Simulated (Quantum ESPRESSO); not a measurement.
# Simulated emission lines of 1T-TiS₂ monolayer

1T-TiS₂ monolayer, with a = 3.277 Å in the plane. Computed with LDA in Quantum ESPRESSO (a plane-wave cutoff of 544 eV and 12 × 12 × 1 k-points). Each emission line was made from the density of states around the emitting atom, broadened by 0.2 eV (Gaussian, full width), by the core hole's lifetime and by 0.08 eV more for each eV of depth, for the lifetime of the hole that is left in the band, without transition matrix elements; energies count from the Fermi level, not from the core level.

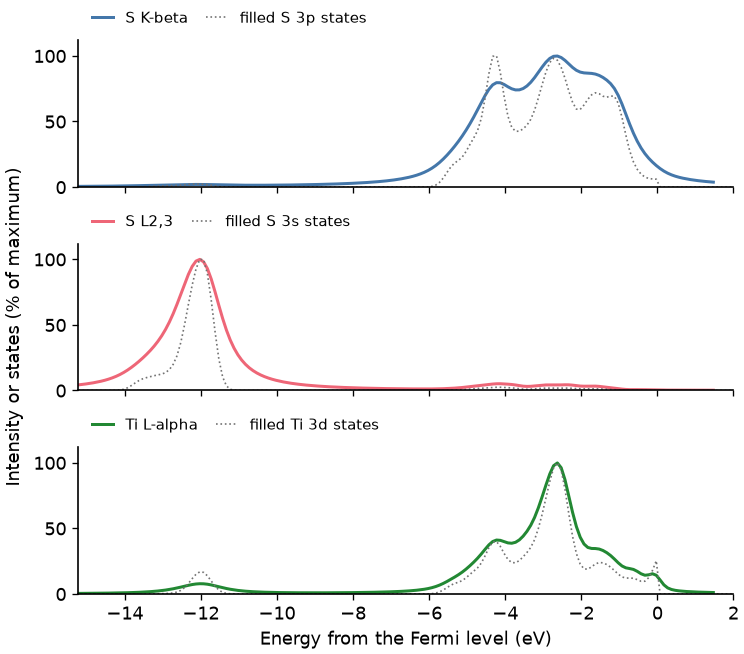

Maxima of at least 15 % of a line's height: S K-beta at −4.2 eV (80 %) and −2.7 eV (100 %); S L2,3 at −12.1 eV; Ti L-alpha at −4.2 eV (41 %), −2.7 eV (100 %) and −0.1 eV (15 %). Each line shows only some of the states around its own atom: S K-beta the p states of S; S L2,3 the s and d states of S (this run's projection holds S 3s alone); Ti L-alpha the d states of Ti.

By the usual oxidation states every shell is full or empty here, so LDA may have closed a gap that the real material has.

Wall times in the study that this comes from, which may hold more runs than are used here (LDA, TiS2, 3 atoms, k-mesh 12×12×1, cutoff 544.2 eV), all on 4 MPI ranks of Intel Xeon Platinum 8488C (Sapphire Rapids), shared host:

| program | run | wall time |
| --- | --- | --- |
| Quantum ESPRESSO's pw.x | SCF | 15 s |
| Quantum ESPRESSO's projwfc.x | projections | 1.4 s |

Each time is that of one step. Some steps read the files of earlier runs, which need not all be listed here.

[This study's Quantum ESPRESSO runs used version 7.5.]
